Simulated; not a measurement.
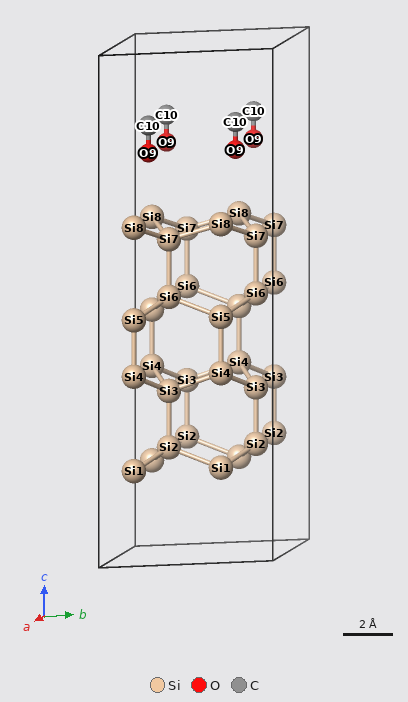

**Figure 1.** The structure as given in the input (ball-and-stick view of the 2 × 2 repeat of the cell, with the vacuum cut short, seen slightly off an axis; atoms are numbered from 1 in the order of the input). An atom can appear more than once, as a periodic image.

**Si₈CO: single-point calculation**

System: Si₈CO (slab, 10 atoms in the cell).
Method: DFT PBE+D3(BJ), scalar-relativistic, plane waves, PAW, PAW set soft_1, no spin polarisation.

The structure derives from a Materials Project entry. Figures and captions count atoms from 1; the log counts them from 0 in places.

**Input**
```yaml
crystal:
  lattice:
    - [3.8155170209, 0.0, 0.0]
    - [-1.9077585104, 3.3043346686, 0.0]
    - [0.0, 0.0, 29.0374813843]
  atoms:
    - { symbol: Si, position: [0.6666666667, 0.3333333333, 0.137752994] }
    - { symbol: Si, position: [0.3333333333, 0.6666666667, 0.1651887582] }
    - { symbol: Si, position: [0.3333333333, 0.6666666667, 0.2464562197] }
    - { symbol: Si, position: [0.6666666667, 0.3333333333, 0.2738919838] }
    - { symbol: Si, position: [0.6666666667, 0.3333333333, 0.3550179461] }
    - { symbol: Si, position: [0.3333333333, 0.6666666667, 0.3820480154] }
    - { symbol: Si, position: [0.3333333333, 0.6666666667, 0.4649561733] }
    - { symbol: Si, position: [0.6666666667, 0.3333333333, 0.4885920096] }
    - { symbol: O, position: [0.6666666667, 0.5, 0.59535058] }
    - { symbol: C, position: [0.6666666667, 0.5, 0.6349545658] }
basis:
  ecutwfc: 420
kpoints:
  mp_grid: { grid: [9, 9, 1] }
hamiltonian:
  xc: pbe
  pseudopotentials: { kind: paw, paw: { folder: soft_1 } }
  dispersion: d3bj
scf:
  occupations: { method: gaussian, width: 0.05 }
output:
  forces: true
  eigenvalues: true
efield:
  axis: 3
  dipole_correction: true
  ramp_width: 0.04
```

Launched with:
```bash
dft run input.yaml --threads 1 --pin off --max-ram 3072MiB --backend cpu --events-out ev --progress --plain --runs-dir out
```

**The program's output**
```
Engine: dft, aarch64-unknown-linux-gnu
Pseudopotentials: kind: paw
Pseudopotential: Si, paw, valence charge 4, recommended cutoff 420 eV (normal), [file]
Pseudopotential: O, paw, valence charge 6, recommended cutoff 420 eV (normal), [file]
Pseudopotential: C, paw, valence charge 4, recommended cutoff 420 eV (normal), [file]
Functional definition: PBE
  parameter kappa = 0.804
  parameter beta = 0.06672455060314922
  exchange = pbe_x(kappa = kappa, mu = beta*pi^2/3)
  correlation = pbe_c(beta = beta)
Crystal: 10 atoms, lattice volume = 366.097 Å³
Basis set: ecut = 420 eV, 7141 PW (Γ), exchange–correlation on 54×54×400 points (8 copies of the dense FFT grid, shifted against one another)
Bands: 31, of which v1, the nominal top of the filled ones, is band 21 counted from 1 (20 counted from 0)
Symmetry: 1 space group operations
Space group: P1 (ITA 1), of the structure as read, at distance tolerance 7.2e-5 Å
k-points: 41 of 81 (time reversal used)
Non-local potential: Si, projectors of the file, l = 0: 2, l = 1: 2, l = 2: 1
Non-local potential: O, projectors of the file, l = 0: 2, l = 1: 2, l = 2: 1
Non-local potential: C, projectors of the file, l = 0: 2, l = 1: 2, l = 2: 1
PAW form: soft (Blöchl's): semilocal exchange-correlation on the pseudo side does not see the compensation charge
PAW one-centre angular grid: Si, 110 points (default); XC on 64 Gauss nodes
PAW one-centre angular grid: O, 110 points (default); XC on 64 Gauss nodes
PAW one-centre angular grid: C, 110 points (default); XC on 64 Gauss nodes
Initial wavefunctions: pseudopotential atomic-orbital guess
Functional: x = pbe(κ = 0.804, μ = 0.2195149727645171), c = pbe(β = 0.06672455060314922)
SCF iter   1: F=—  HF=-5904.410395 eV  |F-HF|=—  |Δ(HF+E_count)|=         —  Δρ=4.29e-2  dr2=7.94e0  ethr=3.10e-3  p=-0.000 e·Å  D=-3.08e-8 V/Å  ΔV_dip=0.00 eV  dr2_dipole=1.24e0  V_vac-E_F(+/−)=6.31/6.31 eV  ⟨swp⟩=9.6  Hψ=8761  notcnv=0  defer=26
efield: sawtooth ramp at fractional position 0.8664 (placed from the atoms, in the widest stretch of the axis that holds none; the zero of the levels goes with the place), width 0.0400; the density the first Hamiltonian is built on has a dipole p = -0.000 e·Å; the dipole correction subtracts the counter field D = -3.08e-8 V/Å, which shifts the + side's vacuum level by +0.00 eV against the − side's; the planar-averaged density in the ramp window peaks in size at 5.3e-7 e/Å³
preconditioner: auto → LDOS  [insulator: Δε(μ)=0.082 eV  Ē_g=8.155 eV  σ=0.050 eV  W_gap=0.75  n_scr=22 (ndim 8)  ℏωp=12.3 eV  f_vac=0.379  D(μ)=2.30/eV (n_scr^D=8)  ε∞_Penn≈3.3  β→1.0]
SCF iter   2: F=—  HF=-5905.334651 eV  |F-HF|=—  |Δ(HF+E_count)|=   9.24e-1  Δρ=5.90e-2  dr2=2.05e1  ethr=3.10e-3  p=0.270 e·Å  D=1.33e-1 V/Å  ΔV_dip=-3.87 eV  dr2_dipole=1.09e1  V_vac-E_F(+/−)=1.66/5.53 eV  ⟨swp⟩=4.5  Hψ=4030  notcnv=0  defer=149  recentre
SCF iter   3: F=—  HF=-5903.251079 eV  |F-HF|=—  |Δ(HF+E_count)|=    2.08e0  Δρ=2.41e-2  dr2=2.77e0  ethr=3.10e-3  p=-0.027 e·Å  D=-1.36e-2 V/Å  ΔV_dip=0.39 eV  dr2_dipole=4.13e-1  V_vac-E_F(+/−)=6.04/5.65 eV  ⟨swp⟩=3.8  Hψ=3945  notcnv=0  defer=108
SCF iter   4: F=—  HF=-5902.765780 eV  |F-HF|=—  |Δ(HF+E_count)|=   4.85e-1  Δρ=5.51e-3  dr2=2.08e-1  ethr=3.10e-3  p=0.026 e·Å  D=1.26e-2 V/Å  ΔV_dip=-0.37 eV  dr2_dipole=2.76e-2  V_vac-E_F(+/−)=4.84/5.21 eV  ⟨swp⟩=2.7  Hψ=2756  notcnv=0  defer=83
SCF iter   5: F=—  HF=-5902.750904 eV  |F-HF|=—  |Δ(HF+E_count)|=   1.49e-2  Δρ=1.70e-3  dr2=3.52e-2  ethr=4.96e-4  p=0.008 e·Å  D=3.80e-3 V/Å  ΔV_dip=-0.11 eV  dr2_dipole=2.44e-4  V_vac-E_F(+/−)=5.02/5.13 eV  ⟨swp⟩=2.0  Hψ=2548  notcnv=0  defer=127
SCF iter   6: F=—  HF=-5902.748633 eV  |F-HF|=—  |Δ(HF+E_count)|=   2.27e-3  Δρ=5.74e-4  dr2=5.87e-3  ethr=8.38e-5  p=0.016 e·Å  D=7.78e-3 V/Å  ΔV_dip=-0.23 eV  dr2_dipole=4.91e-5  V_vac-E_F(+/−)=4.77/5.00 eV  ⟨swp⟩=2.0  Hψ=1910  notcnv=0  defer=127
SCF iter   7: F=—  HF=-5902.748031 eV  |F-HF|=—  |Δ(HF+E_count)|=   6.02e-4  Δρ=2.30e-4  dr2=1.24e-3  ethr=1.40e-5  p=0.010 e·Å  D=4.97e-3 V/Å  ΔV_dip=-0.14 eV  dr2_dipole=3.84e-4  V_vac-E_F(+/−)=4.76/4.90 eV  ⟨swp⟩=2.1  Hψ=1935  notcnv=0  defer=124
SCF iter   8: F=—  HF=-5902.747948 eV  |F-HF|=—  |Δ(HF+E_count)|=   8.26e-5  Δρ=6.87e-5  dr2=3.76e-5  ethr=2.95e-6  p=0.009 e·Å  D=4.41e-3 V/Å  ΔV_dip=-0.13 eV  dr2_dipole=6.27e-6  V_vac-E_F(+/−)=4.72/4.85 eV  ⟨swp⟩=2.0  Hψ=1344  notcnv=0  defer=124
SCF iter   9: F=—  HF=-5902.747861 eV  |F-HF|=—  |Δ(HF+E_count)|=   8.72e-5  Δρ=3.44e-5  dr2=1.73e-5  ethr=8.96e-8  p=0.008 e·Å  D=4.08e-3 V/Å  ΔV_dip=-0.12 eV  dr2_dipole=5.00e-7  V_vac-E_F(+/−)=4.72/4.83 eV  ⟨swp⟩=2.2  Hψ=1958  notcnv=0  defer=124
SCF iter  10: F=—  HF=-5902.747861 eV  |F-HF|=—  |Δ(HF+E_count)|=   7.25e-7  Δρ=3.12e-5  dr2=5.86e-6  ethr=4.13e-8  p=0.008 e·Å  D=4.05e-3 V/Å  ΔV_dip=-0.12 eV  dr2_dipole=4.54e-9  V_vac-E_F(+/−)=4.71/4.83 eV  ⟨swp⟩=2.2  Hψ=1620  notcnv=0  defer=124
SCF iter  11: F=—  HF=-5902.747860 eV  |F-HF|=—  |Δ(HF+E_count)|=   8.34e-7  Δρ=6.58e-6  dr2=8.20e-7  ethr=1.39e-8  p=0.008 e·Å  D=3.90e-3 V/Å  ΔV_dip=-0.11 eV  dr2_dipole=2.83e-7  V_vac-E_F(+/−)=4.71/4.83 eV  ⟨swp⟩=2.2  Hψ=1638  notcnv=0  defer=124
SCF iter  12: F=—  HF=-5902.747860 eV  |F-HF|=—  |Δ(HF+E_count)|=   8.15e-9  Δρ=1.99e-6  dr2=1.50e-7  ethr=1.95e-9  p=0.008 e·Å  D=3.89e-3 V/Å  ΔV_dip=-0.11 eV  dr2_dipole=9.38e-8  V_vac-E_F(+/−)=4.71/4.83 eV  ⟨swp⟩=1.2  Hψ=1166  notcnv=0  defer=124
SCF iter  13: F=-5902.747860 eV  HF=-5902.747860 eV  |F-HF|=3.45e-9  |Δ(HF+E_count)|=   8.77e-9  Δρ=9.14e-7  dr2=6.37e-9  ethr=2.38e-10  p=0.008 e·Å  D=3.89e-3 V/Å  ΔV_dip=-0.11 eV  dr2_dipole=1.27e-9  V_vac-E_F(+/−)=4.71/4.83 eV  ⟨swp⟩=16.8  Hψ=7770  notcnv=0
SCF 1 converged in 13 iterations: F = -5902.747860 eV  dr2 = 6.37e-9
  greatest PAW one-centre occupation: 0.892 electrons in one spin orbital (limit 2), on the O atom at site 8 (counted from 0), in its partial waves of l = 0
```

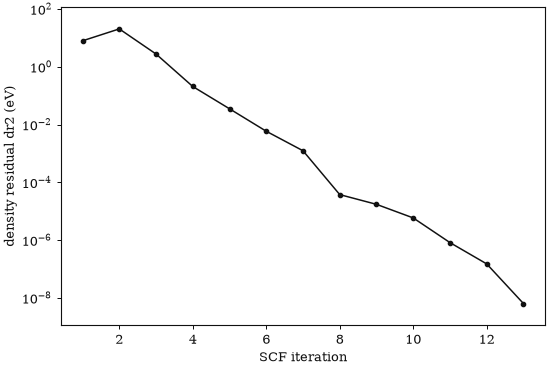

**Figure 2.** Convergence of the self-consistent field: density residual dr2 against the SCF iteration. The residual comes down, with one marked jump up, by a factor of about 2.5, at step 2.

```
SCF converged after 13 iterations
Free energy (F): -5902.747860 eV
Harris-Foulkes:  -5902.747860 eV  (|F-HF|=3.45e-9)
Internal energy: -5902.741976 eV  (E = F + TS)
E sigma→0 (E₀):  -5902.744918 eV
Entropy (-TS):   -0.005883 eV (-0.588 meV/atom)
Fermi energy:    0.682095 eV
Dipole field:    D = 0.003930 V/Å  (p = 0.007952 e·Å, saw-weighted, corrected)
Work function:   Φ+ = 4.7129 eV   Φ− = 4.8270 eV
Levels:          The Fermi level and band energies are counted from a zero that moves with the ramp; work functions are not
--- Per-component energies (eV) ---
  E_band       = -239.229137
  E_kinetic    = 565.793658
  E_local      = -11987.029457  (includes V_loc(G=0)·N_el)
  E_nonlocal   = 262.017895
  E_hartree    = 5751.917386
  E_xc         = -563.400680
  E_vxc        = -521.524550  (∫ρ·V_xc dr)
  E_paw        = -4353.874978  (= ΣΔE_a)
  E_vpaw       = -62.334923  (= ΣTr[D̂ρ^β])
  E_aug_tail   = 0.001084  (compensation charges beyond the density's cutoff)
  E_efield     = 0.000016  (sawtooth field / dipole correction)
  E_vefield    = 0.006801  (∫n·V_field dr)
  E_ewald      = 4424.261740
  E_disp       = -2.428641  (pairwise vdW)
  E_smearing   = -0.005883  (= −TS)
  E_closure    = -0.000000  (closes the sum)
  Σ components = -5902.747860   (vs F -5902.747860, Δ=0.00e0)
--- Forces (eV/Å), atoms counted from 1 ---
  atom   1  Si    -0.00154447     0.00358806     0.46932629
  atom   2  Si     0.00143516    -0.00187255    -0.64174197
  atom   3  Si    -0.00064523    -0.00150960     0.23309985
  atom   4  Si     0.00068872     0.00034783    -0.05130478
  atom   5  Si     0.00110264    -0.00170074     0.01936773
  atom   6  Si     0.00155597     0.00102431     0.02174551
  atom   7  Si     0.00014656     0.00121745    -0.02792934
  atom   8  Si     0.02539960    -0.05294839    -0.16551050
  atom   9  O     -0.04282173     0.07732970     1.59237852
  atom  10  C      0.01468035    -0.02546382    -1.44941874
  max |Σ_I F_I| component: 1.26e-5 eV/Å
--- Band table (eV; the first three rows and the last of 41) ---
  k-point 0: bands = ["-24.3484", "-11.2266", "-10.7015", "-9.9960", "-9.5351", "-9.2655", "-6.7461", "-6.7459", "-5.6340", "-4.7379", "-3.9841", "-2.0079", "-0.5443", "-0.5436", "-0.1606", "-0.1597", "0.3344", "0.3352", "0.4353", "0.7870", "0.7871", "1.4288", "2.1424", "2.6665", "3.1332", "3.1446", "3.1703", "3.1836", "3.6306", "3.7376", "3.7396"]
  k-point 1: bands = ["-24.3448", "-11.0818", "-10.5574", "-9.8592", "-9.5071", "-9.1248", "-6.8121", "-6.7580", "-5.5615", "-4.6699", "-3.9380", "-2.0516", "-1.5945", "-1.1644", "-0.8262", "-0.5947", "-0.4343", "-0.2727", "0.0697", "0.5258", "0.6479", "1.3602", "2.5719", "2.9825", "3.0375", "3.1425", "3.5372", "3.6098", "3.8567", "3.9546", "4.2428"]
  k-point 2: bands = ["-24.3354", "-10.6545", "-10.1344", "-9.5600", "-9.3374", "-8.6953", "-6.9647", "-6.7886", "-5.4825", "-4.5105", "-4.1030", "-3.0976", "-2.8797", "-2.3640", "-2.0514", "-1.3591", "-1.1784", "-0.9568", "-0.4415", "0.0201", "0.7983", "0.8904", "2.2377", "2.4911", "2.5817", "3.0611", "3.2219", "3.8571", "4.1752", "4.4239", "4.7436"]
  k-point 40: bands = ["-24.3194", "-9.5089", "-9.4378", "-8.9522", "-8.2423", "-7.4866", "-7.1648", "-6.8699", "-6.5447", "-5.8618", "-5.1254", "-4.4691", "-4.2305", "-3.4369", "-2.5910", "-2.3971", "-1.9301", "-1.6940", "-1.2613", "-1.1610", "0.4230", "0.7413", "2.0057", "2.5111", "2.8159", "2.8506", "3.1768", "3.4735", "3.7899", "3.9667", "4.1627"]
```

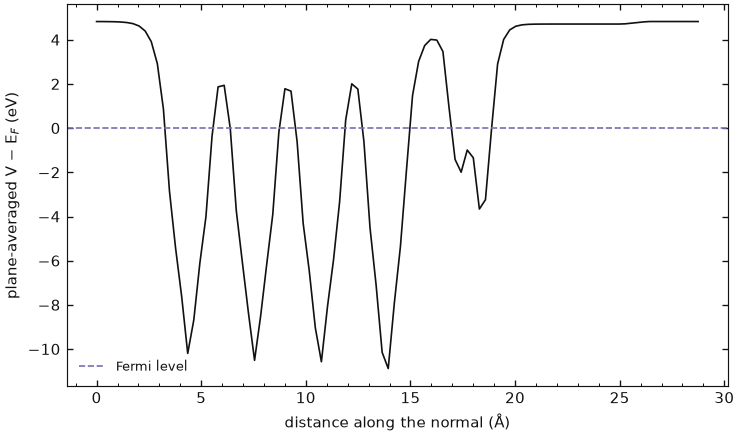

**Figure 3.** Plane average of the electrostatic potential energy of an electron across the cell, from the Fermi level. The vacuum level lies 4.71 eV above the Fermi level on the upper side and 4.83 eV on the lower.

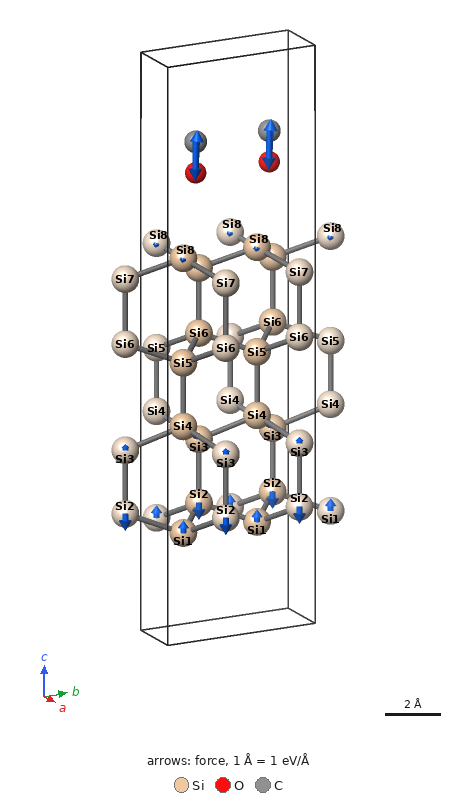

**Figure 4.** Forces on the atoms as blue arrows (ball-and-stick view of the 1 × 2 repeat of the cell, with the vacuum cut short, seen slightly off an axis; neighbours outside the cell are drawn fainter; atoms are numbered from 1 in the order of the input); the smallest are left out. The largest act on O9 (1.59 eV/Å); C10 (1.45 eV/Å); Si2 (0.64 eV/Å). The geometry is not a stationary point of this energy.

**Summary**

```tsv
quantity	value
outcome	converged
electrons treated	42
free energy	−5902.7479 eV
work function, top face	4.71 eV
work function, bottom face	4.83 eV
Fermi energy	0.682 eV
gap on the k-point mesh	none (metallic)
work function (upper face)	4.71 eV
largest force (length of the vector)	1.595 eV/Å
hardware	1 thread of Arm Neoverse N1, 24 GiB of memory available, shared host
wall time	1.7 min
peak memory	0.67 GiB
```
